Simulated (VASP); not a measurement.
# Bands of MgV₂O₄ along high-symmetry lines by spin

MgV₂O₄ in the cubic space group Fd3̄m, with a = 8.451 Å. Computed with PBEsol+U in VASP (5 × 5 × 5 k-points). The cell of 14 atoms carries a moment of 8.00 μB. Zero is the Fermi level, the same for both spins.

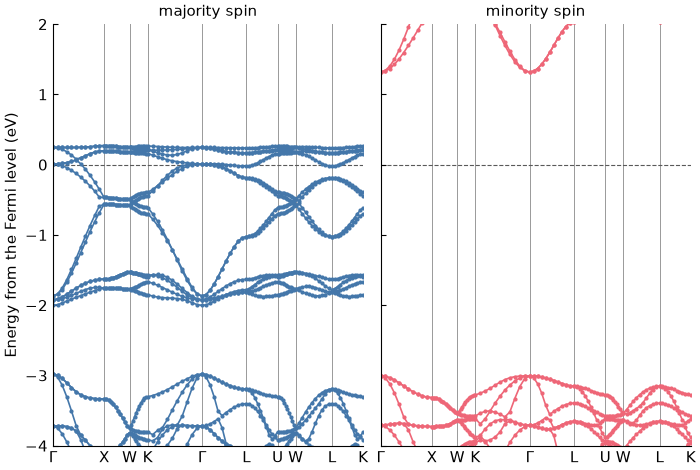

Two majority bands cross the Fermi level. The minority spin has a gap of 4.32 eV at the Fermi level on these lines, from −3.00 to 1.32 eV. So on these lines only one spin has states at the Fermi level, the mark of a half-metal. The bands are those of this one magnetic state; whether another order of the moments lies lower isn't tested here.

Measured cost: 6.3 min on 8 MPI ranks of AMD EPYC 9R45 (Zen 5), shared host (VASP, SCF and bands, PBEsol+U, spin-polarised, MgV2O4, 14 atoms, k-mesh 5×5×5, cutoff 520 eV).
